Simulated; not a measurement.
Molecular dynamics of CH5ClOSn

System: CH5ClOSn, SMILES [CH3][SnH]([OH])[Cl].
Method: RKS r2SCAN/def2-SVP.

The geometry comes from this level: PBE0-D4/def2-TZVP. Figures and captions count atoms from 1; the log counts them from 0 in places.

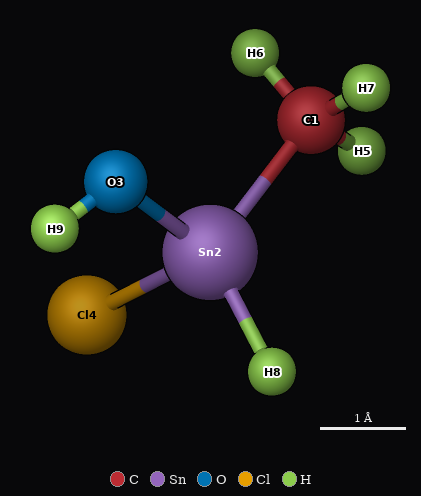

Figure 1. The starting structure (ball-and-stick view, seen at a tilt; atoms are numbered from 1 in the order of the input). Sticks mark near contacts. Bond lengths as drawn: Cl–Sn 2.34 Å, C–H 1.09 Å, C–Sn 2.11 Å, H–O 0.96 Å, H–Sn 1.71 Å and O–Sn 1.96 Å.

## Key numbers

```csv
quantity,value
outcome,finished
mean temperature over the second half,440 K
trajectory,"20 steps, 10 fs"
ensemble,nvt_langevin
temperature in the input,1000 K
time step,0.5 fs
potential energy (last step),−21513.9529 eV
SCF solution under orbital rotations (last step),stable
largest force (length of the vector) (last step),2.372 eV/Å
dipole moment (last step),2.05 D
hardware,"4 threads of Arm Neoverse V1, 23 GiB of memory available, shared host"
wall time,40 s (CPU time 2.5 min)
peak memory,0.41 GiB
```

So short a trajectory is not equilibrated. The logged temperature at the start can lie below the typed one, since it is counted over all degrees of freedom. The temperature stays far from the 1000 K of the thermostat over the second half: the run isn't equilibrated.

## Input
```yaml
crystal:
  periodic: [false, false, false]
  atoms:
    - {symbol: C, position_ang: [0.238711, 1.231585, -0.775247]}
    - {symbol: Sn, position_ang: [-0.039557, -0.718955, -0.010965]}
    - {symbol: O, position_ang: [0.421637, -0.593697, 1.886896]}
    - {symbol: Cl, position_ang: [-2.314799, -1.256156, -0.098113]}
    - {symbol: H, position_ang: [-0.076960, 1.271920, -1.816894]}
    - {symbol: H, position_ang: [-0.364123, 1.917869, -0.181976]}
    - {symbol: H, position_ang: [1.290150, 1.507637, -0.697398]}
    - {symbol: H, position_ang: [0.766037, -2.042784, -0.724217]}
    - {symbol: H, position_ang: [0.167203, -1.363519, 2.400913]}
basis:
  gaussian: {orbitals: def2-SVP}
hamiltonian: {xc: {name: r2SCAN}}
md: {timestep: 0.5 fs, n_steps: 20, ensemble: nvt_langevin, temperature: 1000, initial_velocities: maxwell_boltzmann, friction: 0.01, seed: 76}
```

Run as:
```bash
dft run in.yaml --threads 4 --pin off --events-out ev --progress --plain --max-ram 10444MiB
```

## Log
```
Functional definition: r2SCAN
  name "r2SCAN"
  cite "Furness, Kaplan, Ning, Perdew & Sun, J. Phys. Chem. Lett. 11, 8208 (2020) doi:10.1021/acs.jpclett.0c02405"
  cite "Furness, Kaplan, Ning, Perdew & Sun, J. Phys. Chem. Lett. 11, 9248 (2020) doi:10.1021/acs.jpclett.0c03077"
  parent r2scan
  parameter k0 = 0.174
  parameter k1 = 0.065
  parameter a1 = 4.9479
  exchange = r2scan_x(k0 = k0, k1 = k1, a1 = a1)
  correlation = r2scan_c
1077 factors; their error is unknown
mean field evaluation 1: about -21503.6578 eV, gradient 7.1e1 eV
mean field evaluation 2: about -21450.3548 eV, gradient 1.6e2 eV
mean field evaluation 4: about -21513.9665 eV, gradient 1.3e1 eV
mean field evaluation 8: about -21514.3663 eV, gradient 2.8e-1 eV
mean field evaluation 16: about -21514.3343 eV, gradient 5.6e-5 eV
mean field -21514.33430268 eV, -790.6372026839 hartree, gradient 9.1e-6 eV, S^2 0.000000; 0 other end points of the search recorded, 0 dependent functions left out
the calculation of the forces begins
reference -21514.33431372 eV, -790.6372030897 hartree; 29, 29 occupied and 68, 68 virtual orbitals, 1077 factors
md step     0: t =     0.00 fs  T =   888.9 K  F+E_penalty+E_count = -21514.33430268 eV  E_kin = 1.034080 eV  (29 SCF iters)
these checks for a lower state are left out or cut short: starts, cluster_reference, orbital_swaps, neighbouring_geometries, increment
1077 factors; their error is unknown
mean field -21514.32907282 eV, -790.6370104900 hartree, gradient 1.3e-5 eV, S^2 0.000000; 0 other end points of the search recorded, 0 dependent functions left out
[... from here on the field's lines of each further geometry are left out, up to the last ...]
md step     1: t =     0.50 fs  T =   892.3 K  F+E_penalty+E_count = -21514.32907282 eV  E_kin = 1.037993 eV  (31 SCF iters)
md step     2: t =     1.00 fs  T =   803.5 K  F+E_penalty+E_count = -21514.29662664 eV  E_kin = 0.934746 eV  (30 SCF iters)
md step     3: t =     1.50 fs  T =   748.4 K  F+E_penalty+E_count = -21514.25019518 eV  E_kin = 0.870605 eV  (32 SCF iters)
md step     4: t =     2.00 fs  T =   732.4 K  F+E_penalty+E_count = -21514.20356511 eV  E_kin = 0.852056 eV  (31 SCF iters)
md step     5: t =     2.50 fs  T =   652.5 K  F+E_penalty+E_count = -21514.16543546 eV  E_kin = 0.759042 eV  (32 SCF iters)
md step     6: t =     3.00 fs  T =   635.5 K  F+E_penalty+E_count = -21514.13976700 eV  E_kin = 0.739268 eV  (32 SCF iters)
md step     7: t =     3.50 fs  T =   600.4 K  F+E_penalty+E_count = -21514.11930625 eV  E_kin = 0.698446 eV  (31 SCF iters)
md step     8: t =     4.00 fs  T =   552.6 K  F+E_penalty+E_count = -21514.09914223 eV  E_kin = 0.642894 eV  (32 SCF iters)
md step     9: t =     4.50 fs  T =   484.1 K  F+E_penalty+E_count = -21514.08557462 eV  E_kin = 0.563122 eV  (32 SCF iters)
md step    10: t =     5.00 fs  T =   508.3 K  F+E_penalty+E_count = -21514.07921988 eV  E_kin = 0.591285 eV  (32 SCF iters)
md step    11: t =     5.50 fs  T =   536.1 K  F+E_penalty+E_count = -21514.07167217 eV  E_kin = 0.623687 eV  (31 SCF iters)
md step    12: t =     6.00 fs  T =   540.2 K  F+E_penalty+E_count = -21514.05914298 eV  E_kin = 0.628484 eV  (32 SCF iters)
md step    13: t =     6.50 fs  T =   522.7 K  F+E_penalty+E_count = -21514.03664901 eV  E_kin = 0.608087 eV  (32 SCF iters)
md step    14: t =     7.00 fs  T =   432.8 K  F+E_penalty+E_count = -21514.00629336 eV  E_kin = 0.503548 eV  (32 SCF iters)
md step    15: t =     7.50 fs  T =   420.8 K  F+E_penalty+E_count = -21513.97653181 eV  E_kin = 0.489507 eV  (31 SCF iters)
md step    16: t =     8.00 fs  T =   375.2 K  F+E_penalty+E_count = -21513.95114074 eV  E_kin = 0.436530 eV  (32 SCF iters)
md step    17: t =     8.50 fs  T =   376.1 K  F+E_penalty+E_count = -21513.93392295 eV  E_kin = 0.437540 eV  (32 SCF iters)
md step    18: t =     9.00 fs  T =   358.7 K  F+E_penalty+E_count = -21513.92882759 eV  E_kin = 0.417239 eV  (30 SCF iters)
md step    19: t =     9.50 fs  T =   364.6 K  F+E_penalty+E_count = -21513.93714845 eV  E_kin = 0.424190 eV  (32 SCF iters)
the calculation of the forces begins
reference -21513.95291280 eV, -790.6231868642 hartree; 29, 29 occupied and 68, 68 virtual orbitals, 1077 factors
1077 factors; their error is unknown
mean field evaluation 192: about -21513.9529 eV, gradient 1.4e-3 eV
mean field -21513.95290169 eV, -790.6231864562 hartree, gradient 1.6e-5 eV, S^2 0.000000; 1 other end points of the search recorded, 0 dependent functions left out
the calculation of the forces begins
reference -21513.95291280 eV, -790.6231868642 hartree; 29, 29 occupied and 68, 68 virtual orbitals, 1077 factors
md step    20: t =    10.00 fs  T =   399.8 K  F+E_penalty+E_count = -21513.95290169 eV  E_kin = 0.465101 eV  (29 SCF iters)
```

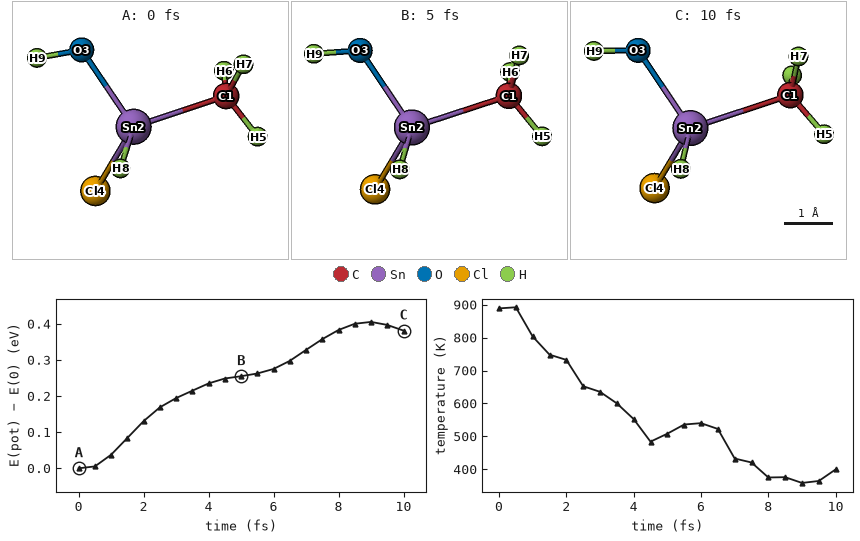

Figure 2. Frames of the molecular dynamics (ball-and-stick, seen at a tilt) above the curves, on which the letters mark them. The trajectory kept here has 21 frames over 10 fs. The temperature starts at 889 K, ranges from 359 to 892 K and averages 440 K over the second half. The potential energy ends 0.381 eV above its first value. After an unweighted best fit of the last frame on the first, the root-mean-square displacement is 0.14 Å.

```
Total energy: -21513.95291280 eV, -790.6231868642 hartree
Atom 0 at     0.204152     1.390840    -0.819047 Å, force    -0.925420    -1.997538     0.377134 eV/Å
Atom 1 at    -0.041047    -0.746853    -0.012571 Å, force     1.299052     1.964737    -0.278135 eV/Å
Atom 2 at     0.341411    -0.594013     1.922104 Å, force     0.379360     1.212895    -0.593948 eV/Å
Atom 3 at    -2.254459    -1.217547    -0.111325 Å, force    -1.720860    -0.504067    -0.158019 eV/Å
Atom 4 at     0.050502     1.424994    -1.897749 Å, force     0.355810    -0.140476    -0.270592 eV/Å
Atom 5 at    -0.481177     2.084499    -0.365606 Å, force    -0.905055     0.160630     0.549226 eV/Å
Atom 6 at     1.159042     1.672905    -0.461788 Å, force     1.651493     0.414599    -0.030098 eV/Å
Atom 7 at     0.838232    -2.009244    -0.758675 Å, force     0.061673    -0.075510    -0.027778 eV/Å
Atom 8 at     0.254200    -1.325422     2.514472 Å, force    -0.196052    -1.035270     0.432211 eV/Å
Dipole moment:     0.385022    -0.055719    -0.175265 e Å
```

## Trajectory as extended XYZ (Å, eV, eV/Å), 11 of the 21 frames kept, from step=0 to step=20
```
9
Properties=species:S:1:pos:R:3:forces:R:3 step=0 time_fs=0.0 energy=-21514.33430 temperature=888.9
C     0.2387    1.2316   -0.7752    0.0025  -0.0828   0.0153
Sn   -0.0396   -0.7190   -0.0110    0.1930  -0.1134  -0.3825
O     0.4216   -0.5937    1.8869    0.2535   0.3702   0.4150
Cl   -2.3148   -1.2562   -0.0981   -0.4693  -0.1001  -0.0343
H    -0.0770    1.2719   -1.8169   -0.0906   0.0272  -0.3118
H    -0.3641    1.9179   -0.1820   -0.1827   0.2066   0.1802
H     1.2901    1.5076   -0.6974    0.3121   0.0897   0.0195
H     0.7660   -2.0428   -0.7242    0.0741  -0.1024  -0.0819
H     0.1672   -1.3635    2.4009   -0.0927  -0.2950   0.1806
9
Properties=species:S:1:pos:R:3:forces:R:3 step=2 time_fs=1.0 energy=-21514.29663 temperature=803.5
C     0.2364    1.2476   -0.7853   -0.3526   0.4868   0.2185
Sn   -0.0404   -0.7226   -0.0101    0.3721   0.0550  -0.5120
O     0.4118   -0.5936    1.8899    0.5480   1.2989  -0.2399
Cl   -2.3072   -1.2518   -0.0989   -0.6194  -0.1504  -0.0470
H    -0.0896    1.2963   -1.8474    0.3418  -0.0197   0.3875
H    -0.3967    1.9570   -0.1913    0.3602  -0.5048  -0.3035
H     1.2992    1.5258   -0.6414   -0.2703  -0.0207  -0.2738
H     0.7766   -2.0552   -0.7287   -0.0083   0.0558   0.0012
H     0.1835   -1.3433    2.4095   -0.3715  -1.2009   0.7691
9
Properties=species:S:1:pos:R:3:forces:R:3 step=4 time_fs=2.0 energy=-21514.20356 temperature=732.4
C     0.2343    1.2644   -0.7927   -0.4951   0.8885   0.4381
Sn   -0.0410   -0.7259   -0.0099    0.5191   0.2493  -0.6103
O     0.4030   -0.5921    1.8914    0.6335   1.6186  -0.4771
Cl   -2.3000   -1.2476   -0.1003   -0.7651  -0.1989  -0.0604
H    -0.0958    1.3232   -1.8704    0.6478  -0.0755   0.8307
H    -0.4225    1.9972   -0.2050    0.7145  -1.0120  -0.5710
H     1.3050    1.5473   -0.5897   -0.7548  -0.1325  -0.5620
H     0.7859   -2.0630   -0.7322   -0.0611   0.1591   0.0526
H     0.1948   -1.3316    2.4235   -0.4388  -1.4967   0.9595
9
Properties=species:S:1:pos:R:3:forces:R:3 step=6 time_fs=3.0 energy=-21514.13977 temperature=635.5
C     0.2323    1.2814   -0.8008   -0.4480   1.0188   0.8470
Sn   -0.0415   -0.7293   -0.0098    0.6319   0.5030  -0.6625
O     0.3946   -0.5902    1.8927    0.4876   1.0645  -0.0556
Cl   -2.2925   -1.2437   -0.1015   -0.9204  -0.2472  -0.0743
H    -0.0926    1.3467   -1.8815    0.7745  -0.1063   0.8543
H    -0.4377    2.0294   -0.2227    0.8388  -1.2744  -0.6520
H     1.3038    1.5695   -0.5452   -1.0305  -0.2193  -0.8117
H     0.7906   -2.0633   -0.7340   -0.0614   0.1719   0.0578
H     0.1986   -1.3312    2.4482   -0.2724  -0.9109   0.4969
9
Properties=species:S:1:pos:R:3:forces:R:3 step=8 time_fs=4.0 energy=-21514.09914 temperature=552.6
C     0.2297    1.2983   -0.8088   -0.2838   0.8834   1.1820
Sn   -0.0417   -0.7323   -0.0097    0.7212   0.7733  -0.6890
O     0.3859   -0.5890    1.8946    0.2857   0.2178   0.6268
Cl   -2.2855   -1.2397   -0.1025   -1.0683  -0.2922  -0.0889
H    -0.0879    1.3683   -1.8849    0.8268  -0.1389   0.6568
H    -0.4447    2.0506   -0.2503    0.7318  -1.2709  -0.5090
H     1.2956    1.5926   -0.5110   -1.1250  -0.2771  -1.0001
H     0.7939   -2.0596   -0.7341   -0.0367   0.1395   0.0390
H     0.1990   -1.3410    2.4732   -0.0516  -0.0348  -0.2176
9
Properties=species:S:1:pos:R:3:forces:R:3 step=10 time_fs=5.0 energy=-21514.07922 temperature=508.3
C     0.2269    1.3154   -0.8142   -0.0345   0.4054   1.3780
Sn   -0.0419   -0.7347   -0.0097    0.8025   1.0242  -0.6874
O     0.3780   -0.5885    1.8971    0.1711  -0.3342   1.0689
Cl   -2.2796   -1.2358   -0.1037   -1.1968  -0.3328  -0.1016
H    -0.0780    1.3828   -1.8804    0.8017  -0.1546   0.2446
H    -0.4411    2.0621   -0.2862    0.3402  -0.9677  -0.1428
H     1.2778    1.6132   -0.4861   -0.9451  -0.2772  -1.0816
H     0.7973   -2.0529   -0.7383   -0.0132   0.1050   0.0244
H     0.1997   -1.3494    2.4925    0.0741   0.5318  -0.7025
9
Properties=species:S:1:pos:R:3:forces:R:3 step=12 time_fs=6.0 energy=-21514.05914 temperature=540.2
C     0.2224    1.3334   -0.8175    0.3342  -0.5404   1.2174
Sn   -0.0424   -0.7374   -0.0098    0.8895   1.3100  -0.6326
O     0.3714   -0.5893    1.9011    0.1503  -0.4936   1.1575
Cl   -2.2736   -1.2317   -0.1048   -1.3340  -0.3764  -0.1125
H    -0.0615    1.3961   -1.8759    0.7298  -0.1703  -0.1816
H    -0.4299    2.0598   -0.3225   -0.4292  -0.2519   0.4497
H     1.2494    1.6309   -0.4703   -0.4652  -0.2014  -1.0199
H     0.8006   -2.0397   -0.7459    0.0312   0.0288  -0.0047
H     0.2064   -1.3520    2.5062    0.0934   0.6950  -0.8733
9
Properties=species:S:1:pos:R:3:forces:R:3 step=14 time_fs=7.0 energy=-21514.00629 temperature=432.8
C     0.2173    1.3504   -0.8192    0.6831  -1.6339   0.8766
Sn   -0.0424   -0.7400   -0.0100    0.9739   1.5903  -0.5292
O     0.3638   -0.5902    1.9066    0.2137  -0.2087   0.8392
Cl   -2.2676   -1.2274   -0.1065   -1.4625  -0.4161  -0.1240
H    -0.0398    1.4074   -1.8722    0.6294  -0.1860  -0.5855
H    -0.4235    2.0545   -0.3540   -1.2949   0.5829   1.0600
H     1.2190    1.6472   -0.4640    0.1555  -0.0716  -0.8302
H     0.8045   -2.0276   -0.7481    0.0848  -0.0607  -0.0459
H     0.2178   -1.3485    2.5090    0.0170   0.4039  -0.6611
9
Properties=species:S:1:pos:R:3:forces:R:3 step=16 time_fs=8.0 energy=-21513.95114 temperature=375.2
C     0.2131    1.3658   -0.8195    0.5157  -2.3975   0.4418
Sn   -0.0421   -0.7422   -0.0107    1.0860   1.7624  -0.4450
O     0.3564   -0.5917    1.9119    0.3095   0.3678   0.2762
Cl   -2.2627   -1.2233   -0.1079   -1.5629  -0.4496  -0.1355
H    -0.0129    1.4145   -1.8762    0.5535  -0.1868  -0.6789
H    -0.4294    2.0551   -0.3723   -1.7940   1.0387   1.3304
H     1.1895    1.6589   -0.4619    0.8993   0.1277  -0.5317
H     0.8144   -2.0197   -0.7526    0.0876  -0.0798  -0.0468
H     0.2295   -1.3391    2.5081   -0.0948  -0.1827  -0.2106
9
Properties=species:S:1:pos:R:3:forces:R:3 step=18 time_fs=9.0 energy=-21513.92883 temperature=358.7
C     0.2082    1.3798   -0.8191   -0.1485  -2.5478   0.1644
Sn   -0.0416   -0.7445   -0.0114    1.2030   1.8664  -0.3654
O     0.3493   -0.5932    1.9174    0.3730   0.9179  -0.2697
Cl   -2.2584   -1.2199   -0.1093   -1.6484  -0.4793  -0.1464
H     0.0156    1.4206   -1.8865    0.4870  -0.1700  -0.4880
H    -0.4494    2.0638   -0.3749   -1.6725   0.8872   1.1471
H     1.1666    1.6653   -0.4595    1.5138   0.3313  -0.2270
H     0.8263   -2.0157   -0.7556    0.0681  -0.0663  -0.0312
H     0.2413   -1.3307    2.5089   -0.1755  -0.7394   0.2163
9
Properties=species:S:1:pos:R:3:forces:R:3 step=20 time_fs=10.0 energy=-21513.95290 temperature=399.8
C     0.2042    1.3908   -0.8190   -0.9254  -1.9975   0.3771
Sn   -0.0410   -0.7469   -0.0126    1.2991   1.9647  -0.2781
O     0.3414   -0.5940    1.9221    0.3794   1.2129  -0.5939
Cl   -2.2545   -1.2175   -0.1113   -1.7209  -0.5041  -0.1580
H     0.0505    1.4250   -1.8977    0.3558  -0.1405  -0.2706
H    -0.4812    2.0845   -0.3656   -0.9051   0.1606   0.5492
H     1.1590    1.6729   -0.4618    1.6515   0.4146  -0.0301
H     0.8382   -2.0092   -0.7587    0.0617  -0.0755  -0.0278
H     0.2542   -1.3254    2.5145   -0.1961  -1.0353   0.4322
```
